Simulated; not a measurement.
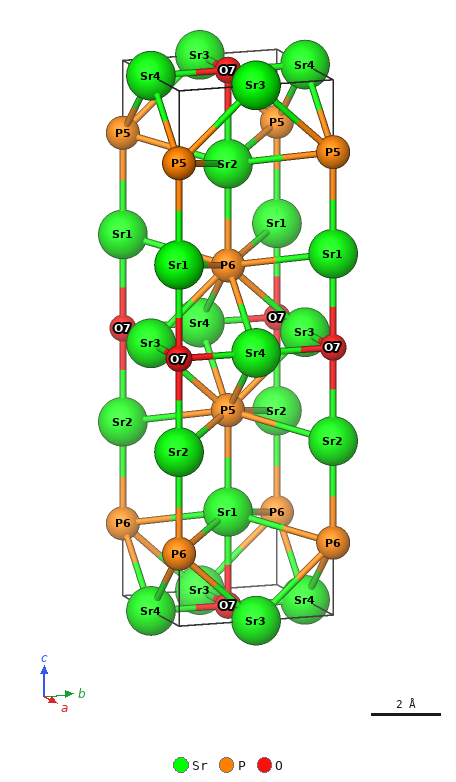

*The structure as given in the input (ball-and-stick view of the cell 2 times as large as that of the calculation, set on its symmetry axes, seen slightly off an axis; atoms are numbered from 1 in the order of the input). An atom can appear more than once, as a periodic image.*

**Band-structure calculation, with input and output: Sr$_{4}$P$_{2}$O (part 1 of 2)**

System: Sr$_{4}$P$_{2}$O (I4/mmm, 7 atoms in the cell).
Method: DFT, PBE with spin-orbit coupling, plane waves, PAW.

The structure derives from a Materials Project entry. The geometry comes from this level: r2SCAN. Figures and captions count atoms from 1; the log counts them from 0 in places.

Input:
```yaml
crystal:
  lattice:
    - [-2.4021557329, 2.4021557329, 7.997815884]
    - [2.4021557329, -2.4021557329, 7.997815884]
    - [2.4021557329, 2.4021557329, -7.997815884]
  atoms:
    - { symbol: Sr, position: [0.6749477648, 0.6749477648, 0.0] }
    - { symbol: Sr, position: [0.3250522352, 0.3250522352, 0.0] }
    - { symbol: Sr, position: [0.5, 0.0, 0.5] }
    - { symbol: Sr, position: [0.0, 0.5, 0.5] }
    - { symbol: P, position: [0.8647368384, 0.8647368384, 0.0] }
    - { symbol: P, position: [0.1352631616, 0.1352631616, 0.0] }
    - { symbol: O, position: [0.5, 0.5, 0.0] }
kpoints:
  mp_grid: { grid: [8, 8, 8] }
  band_path:
    path:
      - [0.0, 0.0, 0.0]
      - [0.0, 0.0, 0.5]
      - [0.25, 0.25, 0.25]
      - [0.0, 0.5, 0.0]
      - [0.5, 0.5, -0.5]
      - [0.2725527509, 0.7274472491, -0.2725527509]
      - [-0.2725527509, 0.2725527509, 0.2725527509]
      - [-0.0451055018, 0.0451055018, 0.5]
      - [0.5, 0.5, -0.0451055018]
      - [-0.03125, 0.03125, 0.0]
    npoints: 1
hamiltonian:
  xc: pbe
scf:
  occupations: { method: fermi_dirac, width: 0.02 }
  n_extra_bands: 10
magnetization:
  noncollinear: true
  spin_orbit: true
output:
  forces: true
  stress: true
  eigenvalues: true
  write_density: true
  write_potential: true
  elf: true
  volumetric_format: npy
```

Hardware: 4 threads of Arm Neoverse V2, 24 GiB of memory available, shared host.

Launch command:
```bash
dft run input.yaml --threads 4 --pin off --max-ram 5529MiB --backend cpu --events-out ev --progress --plain --runs-dir out
```

What the program printed:
```
basis.fft_grid_basis auto: the FFT boxes are laid along the combinations [[1, -1, 0], [0, 1, 0], [1, 0, 1]] of the cell's own vectors, 6.794, 8.689 and 4.804 Å long. The dense box has 48×60×36 points. Along the cell's own vectors, as sized, it would have 60×60×60, 2.08 times as many. Of the 16 symmetry operations that the crystal satisfies within crystal.symmetry.tolerance (time reversal apart; of a slab, those that keep its plane) the dense box along the cell's own vectors carries 16, and the one as laid loses 14 of those. basis.fft_grid_basis: typed keeps the cell's own vectors: state it where this run's energies or levels are differenced outside the engine with another run's, or held beside a run that keeps those vectors. Those combinations have planes normal to reciprocal vector 3, as the cell's own vectors have. Each planar average written beside output.write_density, output.write_potential has a row for each plane of the box: 36. The volumetric files lie along those combinations, not along the cell's own vectors: a cube or XSF file states them, and fields.json those of NumPy files.
scf.n_extra_bands = 10 over 56 filled bands (N_el = 56.0): the run solves 66 bands
Engine: dft, aarch64-unknown-linux-gnu
Pseudopotentials: kind: paw_fr
Pseudopotential: Sr, paw_fr, valence charge 10, recommended cutoff 420 eV (normal), Sr.paw#standard-fr
Pseudopotential: P, paw_fr, valence charge 5, recommended cutoff 420 eV (normal), P.paw#standard-fr
Pseudopotential: O, paw_fr, valence charge 6, recommended cutoff 420 eV (normal), O.paw#standard-fr
Functional definition: PBE
  parameter kappa = 0.804
  parameter beta = 0.06672455060314922
  exchange = pbe_x(kappa = kappa, mu = beta*pi^2/3)
  correlation = pbe_c(beta = beta)
non-collinear run that drives no moment, with spin-orbit: no starting moment large enough to seed its density (crystal.atoms[].spin), no starting occupations that ask for one, no magnetisation constraint and no magnetic field, so the semilocal B_xc is pinned to zero
Crystal: 7 atoms, lattice volume = 184.601 Å³
Basis set: ecut = 420 eV, 3591 PW (Γ), FFT grids on a1−a2, a2, a1+a3, exchange–correlation on 96×120×72 points (8 copies of the dense FFT grid, shifted against one another)
Bands: 66, of which v1, the nominal top of the filled ones, is band 56 counted from 1 (55 counted from 0)
Symmetry: 16 space group operations + 16 with time reversal
Magnetic group: BNS 139.532 (UNI 1192), of the structure as read, at distance tolerance 5.7e-5 Å
k-points: 59 of 512
Projection manifold: j_resolved (fully-relativistic pseudo-atomic orbitals)
Non-local potential: Sr, projectors of the file, l = 0: 3, l = 1: 4, l = 2: 4
Non-local potential: P, projectors of the file, l = 0: 2, l = 1: 4, l = 2: 4
Non-local potential: O, projectors of the file, l = 0: 2, l = 1: 4, l = 2: 2
PAW form: soft (Blöchl's): semilocal exchange-correlation on the pseudo side does not see the compensation charge
PAW one-centre angular grid: Sr, 110 points (default); XC on 64 Gauss nodes
PAW one-centre angular grid: P, 110 points (default); XC on 64 Gauss nodes
PAW one-centre angular grid: O, 110 points (default); XC on 64 Gauss nodes
Initial density: superposition of atomic densities (chi_scale 0.1, normalization cell, long waves kept (reshape's long-wave potential 0.24 eV rms))
Initial wavefunctions: pseudopotential atomic-orbital guess
Functional: x = pbe(κ = 0.804, μ = 0.2195149727645171), c = pbe(β = 0.06672455060314922)
SCF iter   1: F=—  HF=-16268.807582 eV  |F-HF|=—  |Δ(HF+E_count)|=         —  Δρ=7.81e-2  dr2=1.36e1  dr2_m=0.00e0 (ungated)  ethr=3.10e-3  |M|=0.00e0 ∫|m|=0.00e0 μB  |m|>n=0.0e0 m-floor=0.0e0 τ_xc=0.0e0  β_m=0.30  ⟨swp⟩=15.4  Hψ=13172  notcnv=0
preconditioner: auto → Kerker (q_TF=auto, 2.236 Å⁻¹)  [metal: Δε(μ)=0.013 eV  Ē_g=5.278 eV  σ=0.020 eV  W_gap=0.16  n_scr=32 (ndim 8)  ℏωp=12.8 eV  f_vac=0.000  D(μ)=0.38/eV (n_scr^D=0)]
spin=Noncollinear: Kerker preconditioning applied to the charge; magnetization (m_x, m_y, m_z) channels mix plain (no charge-response kernel on spin).
SCF iter   2: F=—  HF=-16266.825537 eV  |F-HF|=—  |Δ(HF+E_count)|=    1.98e0  Δρ=2.23e-2  dr2=1.84e0  dr2_m=0.00e0 (ungated)  ethr=3.10e-3  |M|=0.00e0 ∫|m|=0.00e0 μB  |m|>n=0.0e0 m-floor=0.0e0 τ_xc=0.0e0  β_m=0.34  ⟨swp⟩=3.8  Hψ=4448  notcnv=0  defer=202
preconditioner: auto → Resta (q_TF=auto, 2.236 Å⁻¹)  ε∞=3.1  [insulator: Δε(μ)=1.333 eV  Ē_g=13.184 eV  σ=0.020 eV  W_gap=1.00  n_scr=32 (ndim 8)  ℏωp=18.9 eV  f_vac=0.000  D(μ)=0.00/eV (n_scr^D=0)  ε∞_Penn≈3.1]
spin=Noncollinear: Resta preconditioning applied to the charge; magnetization (m_x, m_y, m_z) channels mix plain (no charge-response kernel on spin).
SCF iter   3: F=—  HF=-16266.583308 eV  |F-HF|=—  |Δ(HF+E_count)|=   2.42e-1  Δρ=1.30e-2  dr2=5.88e-1  dr2_m=0.00e0 (ungated)  ethr=3.10e-3  |M|=0.00e0 ∫|m|=0.00e0 μB  |m|>n=0.0e0 m-floor=0.0e0 τ_xc=0.0e0  β_m=0.62  ⟨swp⟩=2.3  Hψ=2600  notcnv=0  defer=230
SCF iter   4: F=—  HF=-16266.549446 eV  |F-HF|=—  |Δ(HF+E_count)|=   3.39e-2  Δρ=3.98e-3  dr2=2.75e-2  dr2_m=0.00e0 (ungated)  ethr=1.05e-3  |M|=0.00e0 ∫|m|=0.00e0 μB  |m|>n=0.0e0 m-floor=0.0e0 τ_xc=0.0e0  β_m=0.74  ⟨swp⟩=4.4  Hψ=4450  notcnv=0  defer=254
SCF iter   5: F=—  HF=-16266.555499 eV  |F-HF|=—  |Δ(HF+E_count)|=   6.05e-3  Δρ=7.65e-4  dr2=1.31e-3  dr2_m=0.00e0 (ungated)  ethr=4.91e-5  |M|=0.00e0 ∫|m|=0.00e0 μB  |m|>n=0.0e0 m-floor=0.0e0 τ_xc=0.0e0  β_m=0.85  ⟨swp⟩=3.4  Hψ=3679  notcnv=0  defer=252
SCF iter   6: F=—  HF=-16266.556417 eV  |F-HF|=—  |Δ(HF+E_count)|=   9.19e-4  Δρ=1.59e-4  dr2=1.24e-4  dr2_m=0.00e0 (ungated)  ethr=2.34e-6  |M|=0.00e0 ∫|m|=0.00e0 μB  |m|>n=0.0e0 m-floor=0.0e0 τ_xc=0.0e0  β_m=0.92  ⟨swp⟩=2.8  Hψ=3591  notcnv=0  defer=252
SCF iter   7: F=—  HF=-16266.556455 eV  |F-HF|=—  |Δ(HF+E_count)|=   3.79e-5  Δρ=5.38e-5  dr2=1.78e-5  dr2_m=0.00e0 (ungated)  ethr=2.22e-7  |M|=0.00e0 ∫|m|=0.00e0 μB  |m|>n=0.0e0 m-floor=0.0e0 τ_xc=0.0e0  β_m=0.88  ⟨swp⟩=2.9  Hψ=3426  notcnv=0  defer=252
SCF iter   8: F=—  HF=-16266.556674 eV  |F-HF|=—  |Δ(HF+E_count)|=   2.19e-4  Δρ=1.98e-5  dr2=1.64e-6  dr2_m=0.00e0 (ungated)  ethr=3.19e-8  |M|=0.00e0 ∫|m|=0.00e0 μB  |m|>n=0.0e0 m-floor=0.0e0 τ_xc=0.0e0  β_m=0.93  ⟨swp⟩=2.0  Hψ=2498  notcnv=0  defer=252
SCF iter   9: F=—  HF=-16266.556675 eV  |F-HF|=—  |Δ(HF+E_count)|=   5.94e-7  Δρ=5.09e-6  dr2=1.18e-7  dr2_m=0.00e0 (ungated)  ethr=2.93e-9  |M|=0.00e0 ∫|m|=0.00e0 μB  |m|>n=0.0e0 m-floor=0.0e0 τ_xc=0.0e0  β_m=0.96  ⟨swp⟩=2.1  Hψ=2473  notcnv=0  defer=252
SCF iter  10: F=-16266.556675 eV  HF=-16266.556675 eV  |F-HF|=4.89e-10  |Δ(HF+E_count)|=   5.12e-8  Δρ=1.14e-6  dr2=3.59e-9  dr2_m=0.00e0 (ungated)  ethr=1.79e-10  |M|=0.00e0 ∫|m|=0.00e0 μB  |m|>n=0.0e0 m-floor=0.0e0 τ_xc=0.0e0  ⟨swp⟩=23.6  Hψ=17338  notcnv=0
SCF 1 converged in 10 iterations: F = -16266.556675 eV  dr2 = 3.59e-9
  greatest PAW one-centre occupation: 0.987 electrons in one spin orbital (limit 2), on the Sr atom at site 3 (counted from 0), in its partial waves of l = 0
```

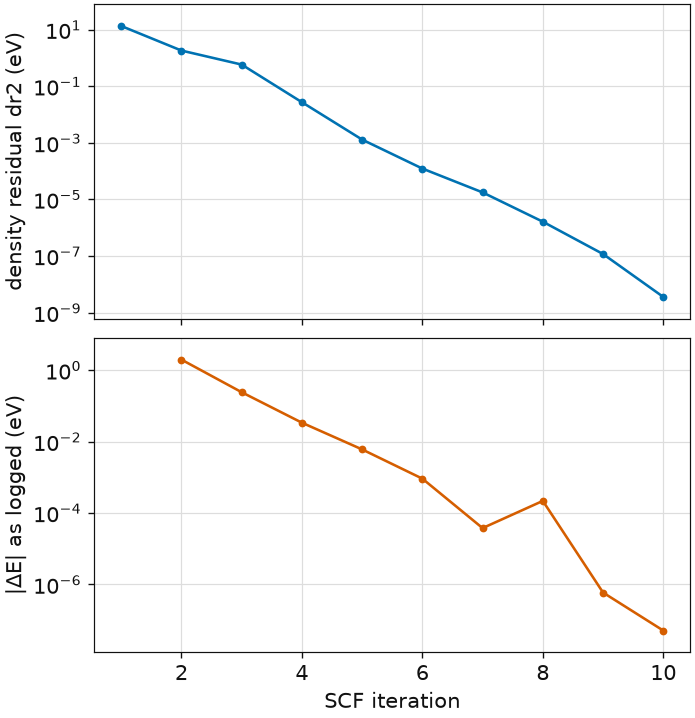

*Convergence of the self-consistent field: density residual dr2 and size of the energy change against the SCF iteration.*

The residual falls at every step.

```
NSCF: frozen V_eff on 10 k-points
SCF converged after 10 iterations
Magnetization: |M| = 0.0000 μB,  M = (+0.0000, +0.0000, +0.0000) μB
Absolute magnetization: 0.0000 μB (∫|m|)
  site 0: m = (+0.0000, +0.0000, +0.0000) μB, |m| = 0.0000 μB  (R = 1.15 Å)
  site 1: m = (+0.0000, +0.0000, +0.0000) μB, |m| = 0.0000 μB  (R = 1.15 Å)
  site 2: m = (+0.0000, +0.0000, +0.0000) μB, |m| = 0.0000 μB  (R = 0.99 Å)
  site 3: m = (+0.0000, +0.0000, +0.0000) μB, |m| = 0.0000 μB  (R = 0.99 Å)
  site 4: m = (+0.0000, +0.0000, +0.0000) μB, |m| = 0.0000 μB  (R = 1.25 Å)
  site 5: m = (+0.0000, +0.0000, +0.0000) μB, |m| = 0.0000 μB  (R = 1.25 Å)
  site 6: m = (+0.0000, +0.0000, +0.0000) μB, |m| = 0.0000 μB  (R = 0.99 Å)
Free energy (F): -16266.556675 eV
Harris-Foulkes:  -16266.556675 eV  (|F-HF|=4.89e-10)
Internal energy: -16266.556675 eV  (E = F + TS)
E sigma→0 (E₀):  -16266.556675 eV
Fermi energy:    7.795016 eV
--- Per-component energies (eV) ---
  E_band       = -370.502799
  E_kinetic    = 1298.194178
  E_local      = -3503.144978  (includes V_loc(G=0)·N_el)
  E_nonlocal   = 923.649044
  E_hartree    = 995.933180
  E_xc         = -892.971198
  E_vxc        = -867.830900  (∫ρ·V_xc dr)
  E_paw        = -12077.486296  (= ΣΔE_a)
  E_vpaw       = -213.237873  (= ΣTr[D̂ρ^β])
  E_aug_tail   = 0.002431  (compensation charges beyond the density's cutoff)
  E_ewald      = -3010.733035
  E_smearing   = -0.000000  (= −TS)
  E_closure    = 0.000000  (closes the sum)
  Σ components = -16266.556675   (vs F -16266.556675, Δ=0.00e0)
--- Forces (eV/Å), atoms counted from 1 ---
  atom   1  Sr    -0.00000000     0.00000000     0.08056009
  atom   2  Sr     0.00000000     0.00000000    -0.08056009
  atom   3  Sr     0.00000000     0.00000000     0.00000000
  atom   4  Sr     0.00000000     0.00000000    -0.00000000
  atom   5  P      0.00000000     0.00000000    -0.00850783
  atom   6  P      0.00000000     0.00000000     0.00850783
  atom   7  O     -0.00000000     0.00000000     0.00000000
  max |Σ_I F_I| component: 2.78e-17 eV/Å
--- Stress (GPa, compression-positive) ---
        0.596470       0.000000      -0.000000
        0.000000       0.596470      -0.000000
        0.000000      -0.000000       0.436919
  P = ⅓ Tr σ = 0.5433 GPa (5.433 kbar)
--- Band table (eV; the first three rows and the last of 59) ---
  k-point 0: bands = ["-27.8225", "-27.8225", "-27.8074", "-27.8074", "-27.0495", "-27.0495", "-26.8694", "-26.8694", "-10.7418", "-10.7418", "-10.6112", "-10.6112", "-10.1686", "-10.1686", "-10.1295", "-10.1295", "-9.7927", "-9.7927", "-9.5076", "-9.5076", "-9.4527", "-9.4527", "-9.4226", "-9.4226", "-9.2892", "-9.2892", "-9.1928", "-9.1928", "-8.7772", "-8.7772", "-8.6524", "-8.6524", "-8.3912", "-8.3912", "-1.2772", "-1.2772", "-0.7546", "-0.7546", "4.2415", "4.2415", "5.0384", "5.0384", "5.2677", "5.2677", "5.2982", "5.2982", "6.4902", "6.4902", "6.5358", "6.5358", "7.0946", "7.0946", "7.1432", "7.1432", "7.1831", "7.1831", "8.8621", "8.8621", "9.0035", "9.0035", "9.3481", "9.3481", "9.3984", "9.3984", "9.7544", "9.7544"]
  k-point 1: bands = ["-27.8210", "-27.8210", "-27.8081", "-27.8081", "-27.0359", "-27.0359", "-26.8820", "-26.8820", "-10.8847", "-10.8847", "-10.6177", "-10.6177", "-10.4903", "-10.4903", "-9.9806", "-9.9806", "-9.7171", "-9.7171", "-9.5052", "-9.5052", "-9.4528", "-9.4528", "-9.4364", "-9.4364", "-9.3365", "-9.3365", "-9.0091", "-9.0091", "-8.7608", "-8.7608", "-8.5796", "-8.5796", "-8.2694", "-8.2694", "-1.1755", "-1.1755", "-0.7497", "-0.7497", "4.1505", "4.1505", "4.9486", "4.9486", "5.0076", "5.0076", "5.2561", "5.2561", "6.2916", "6.2916", "6.4420", "6.4420", "6.4664", "6.4664", "6.8050", "6.8050", "7.0936", "7.0936", "9.0098", "9.0098", "9.4993", "9.4993", "9.7944", "9.7944", "9.9757", "9.9757", "9.9776", "9.9776"]
  k-point 2: bands = ["-27.8175", "-27.8175", "-27.8098", "-27.8098", "-27.0026", "-27.0026", "-26.9124", "-26.9124", "-11.3447", "-11.3447", "-10.6285", "-10.6285", "-10.5868", "-10.5868", "-9.9626", "-9.9626", "-9.5972", "-9.5972", "-9.4977", "-9.4977", "-9.4719", "-9.4719", "-9.4505", "-9.4505", "-9.3535", "-9.3535", "-8.9269", "-8.9269", "-8.7115", "-8.7115", "-8.4899", "-8.4899", "-7.7638", "-7.7638", "-0.9577", "-0.9577", "-0.7746", "-0.7746", "3.9576", "3.9576", "4.3129", "4.3129", "4.3462", "4.3462", "5.5967", "5.5967", "5.8905", "5.8905", "6.1163", "6.1163", "6.3079", "6.3079", "6.3167", "6.3167", "6.7780", "6.7780", "9.3203", "9.3203", "10.0459", "10.0459", "10.1030", "10.1030", "10.3886", "10.3886", "10.7988", "10.7988"]
```

Time and hardware: the run behind this (7 atoms in its input) took 58 s of wall time on 4 threads of Arm Neoverse V2. The machine was shared with other jobs. The program was a development build.
